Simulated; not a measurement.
# YCo2B2C: a relaxation

Aim: relax the cell and atoms of YCo2B2C.

Method: DFT PBEsol, scalar-relativistic, plane waves, PAW.

2 further runs of the same task are left out: 2 set aside as unsound or not needed.

**1. The starting structure**

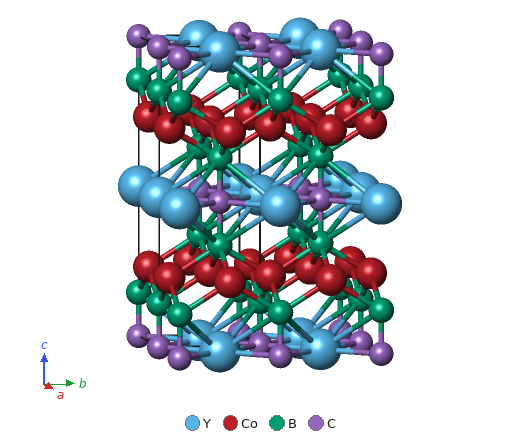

Start, viewed slightly off an axis; yttrium blue, cobalt red, boron teal, carbon purple. 2×2×1 cells are drawn. Atoms on the faces are drawn again on the opposite ones. The cell drawn here is the conventional one.

As a file:

```cif
data_structure
_symmetry_space_group_name_H-M 'I4/mmm'
_symmetry_Int_Tables_number 139
_cell_length_a 3.5377
_cell_length_b 3.5377
_cell_length_c 10.3723
_cell_angle_alpha 90.000
_cell_angle_beta 90.000
_cell_angle_gamma 90.000
_cell_volume 129.81
loop_
_atom_site_label
_atom_site_type_symbol
_atom_site_symmetry_multiplicity
_atom_site_Wyckoff_symbol
_atom_site_fract_x
_atom_site_fract_y
_atom_site_fract_z
_atom_site_occupancy
Y1 Y 2 b 0.50000 0.50000 0.00000 1
Co1 Co 4 d 0.00000 0.50000 0.25000 1
B1 B 4 e 0.00000 0.00000 0.14547 1
C1 C 2 a 0.00000 0.00000 0.00000 1
```

Source of the structure: the Materials Project (structure only).

**2. A first look at the start**

The input, input.yaml:

```yaml
crystal:
  lattice:
    - [-1.768858, 1.768858, 5.186128]
    - [1.768858, -1.768858, 5.186128]
    - [1.768858, 1.768858, -5.186128]
  atoms:
    - { symbol: "Y", position: [0.5, 0.5, 0.0] }
    - { symbol: Co, position: [0.75, 0.25, 0.5], spin: 3.0 }
    - { symbol: Co, position: [0.25, 0.75, 0.5], spin: 3.0 }
    - { symbol: B, position: [0.145466, 0.145466, 0.0] }
    - { symbol: B, position: [0.854534, 0.854534, 0.0] }
    - { symbol: C, position: [0.0, 0.0, 0.0] }
basis:
  ecutwfc: 420
kpoints:
  mp_grid: { grid: [8, 8, 8] }
hamiltonian:
  xc: pbesol
scf:
  occupations: { method: gaussian, width: 0.1 }
  lower_state_search: "off"
output:
  forces: true
  stress: true
  eigenvalues: true
  populations: true
magnetization:
  spin_polarized: true
```

Command:

```
> dft run input.yaml --threads 1 --pin off --max-ram 2560MiB --backend cpu --events-out ev --progress --plain --runs-dir out
```

The log of the run:

```text
[... 63 lines left out ...]
SCF 1 converged in 22 iterations: F = -14535.993421 eV  dr2 = 1.20e-9
SCF converged after 22 iterations
Magnetization: 0.0001 μB (27.5000 up, 27.5000 down)
Absolute magnetization: 0.0001 μB (∫|ρ↑−ρ↓|, with the PAW one-centre terms)
Spin contamination: 0.0000 ħ² per cell (⟨S²⟩ above its minimum at these occupations)
Per-site moments (μB) at R_I (Å): [(-9.407980827264553e-7, 1.0318864765737612), (3.851822768645658e-5, 0.8558220994159937), (3.8518227686494976e-5, 0.8558220994159937), (-1.285700345419631e-6, 0.6223843689096001), (-1.2857003454853866e-6, 0.6223843689095997), (1.4010441219773802e-7, 0.6223843689095997)]
Free energy (F): -14535.993421 eV
Harris-Foulkes:  -14535.993421 eV  (|F-HF|=1.10e-9)
Internal energy: -14535.973146 eV  (E = F + TS)
E sigma→0 (E₀):  -14535.983283 eV
Entropy (-TS):   -0.020275 eV (-3.379 meV/atom)
Fermi energy:    13.836713 eV
--- Per-component energies (eV) ---
  E_band       = -625.248557
  E_kinetic    = 1407.008592
  E_local      = -8406.951798  (includes V_loc(G=0)·N_el)
  E_nonlocal   = 1011.292389
  E_hartree    = 3576.477540
  E_xc         = -602.358354
  E_vxc        = -747.376156  (∫ρ·V_xc dr)
  E_paw        = -5984.908869  (= ΣΔE_a)
  E_vpaw       = -1042.172759  (= ΣTr[D̂ρ^β])
  E_aug_tail   = 0.000092  (compensation charges beyond the density's cutoff)
  E_ewald      = -5537.108871
  E_core_change = 0.576134  (= ΣΔE_core)
  E_smearing   = -0.020275  (= −TS)
  E_closure    = -0.000000  (closes the sum)
  Σ components = -14535.993421   (vs F -14535.993421, Δ=0.00e0)
--- Forces (eV/Å), atoms counted from 1 ---
  atom   1  Y     -0.00000000     0.00000000    -0.00000000
  atom   2  Co     0.00000000     0.00000000     0.00000000
  atom   3  Co     0.00000000     0.00000000     0.00000000
  atom   4  B     -0.00000000    -0.00000000     0.19939424
  atom   5  B     -0.00000000     0.00000000    -0.19939424
  atom   6  C      0.00000000     0.00000000    -0.00000000
  max |Σ_I F_I| component: 2.78e-17 eV/Å
--- Stress (GPa, compression-positive) ---
       -7.870329      -0.000000       0.000000
       -0.000000      -7.870329       0.000000
        0.000000       0.000000      -6.090171
  P = ⅓ Tr σ = -7.2769 GPa (-72.769 kbar)
--- Band table (eV; the first three rows and the last of 118) ---
  k-point 0 ↑: bands = ["-80.2807", "-80.2448", "-43.8487", "-43.8487", "-43.6950", "-43.6950", "-43.5602", "-43.5247", "-27.7751", "-7.8916", "-7.7522", "-7.7522", "0.8090", "5.7610", "5.7848", "9.2788", "10.3404", "10.3404", "11.1995", "12.2873", "12.4545", "12.4545", "13.3322", "13.5025", "13.5025", "13.7978", "14.0359", "14.1019", "14.1019", "14.7523", "15.0974", "18.1856", "18.2013", "19.6898", "20.1555", "20.1555", "21.3900"]
  k-point 1 ↑: bands = ["-80.2781", "-80.2474", "-43.8517", "-43.8241", "-43.7207", "-43.6928", "-43.5576", "-43.5273", "-27.7658", "-7.8741", "-7.8396", "-7.8080", "1.1235", "5.7267", "6.0964", "9.4419", "9.7332", "10.2738", "11.3692", "11.7416", "12.2939", "12.4630", "12.8251", "12.9504", "13.2756", "13.6721", "13.7448", "13.8491", "15.0244", "15.2806", "15.3865", "18.3477", "19.0260", "19.1912", "20.1109", "20.8211", "20.8897"]
  k-point 2 ↑: bands = ["-80.2717", "-80.2537", "-43.8590", "-43.7824", "-43.7646", "-43.6875", "-43.5513", "-43.5335", "-27.7435", "-8.0011", "-7.9409", "-7.8338", "1.6229", "5.7450", "6.8368", "9.1017", "9.8927", "10.2011", "10.4094", "11.5801", "11.8157", "12.1576", "12.8697", "13.0174", "13.0459", "13.1017", "13.4557", "13.5821", "15.0360", "15.1872", "17.5211", "18.6056", "18.9522", "19.1170", "19.6133", "19.8353", "20.0046"]
  k-point 58 ↓: bands = ["-80.2806", "-80.2448", "-43.8487", "-43.8487", "-43.6950", "-43.6950", "-43.5602", "-43.5247", "-27.7747", "-7.9102", "-7.7517", "-7.7517", "1.0280", "4.2252", "8.3309", "8.6664", "10.7275", "10.7275", "11.1684", "11.1684", "11.2086", "12.2782", "12.4509", "13.1426", "13.7417", "13.7417", "14.0281", "14.7523", "15.1078", "16.8301", "16.8301", "17.3626", "17.3626", "18.1492", "18.4991", "19.8804", "20.5005"]
--- Löwdin populations: 6 sites ---
  site symbol       q [e]    m [muB]
     0      Y     10.2602    -0.0000
     1     Co     16.4097     0.0000
     2     Co     16.4097     0.0000
     3      B      3.5992    -0.0000
     4      B      3.5992    -0.0000
     5      C      4.4247     0.0000
  spilling = 0.005407 (of n_electrons = 55.000000)
```

Run time: 39 s. Hardware: 1 thread of Arm Neoverse V1, shared host; peak memory 0.48 GiB.

By site:

```
atom  Löwdin electrons
  Y1             10.26
 Co2             16.41
 Co3             16.41
  B4              3.60
  B5              3.60
  C6              4.42
```

The Löwdin counts miss 0.30 of the 55 electrons, which the atomic orbitals do not span, so they are no charges.

From the probe: pressure -7.3 GPa, largest force 0.20 eV/Å, gap on this mesh none (metal). By this gap the next run takes a mesh of 14×14×14.

(Part 1 of 2 ends here.)
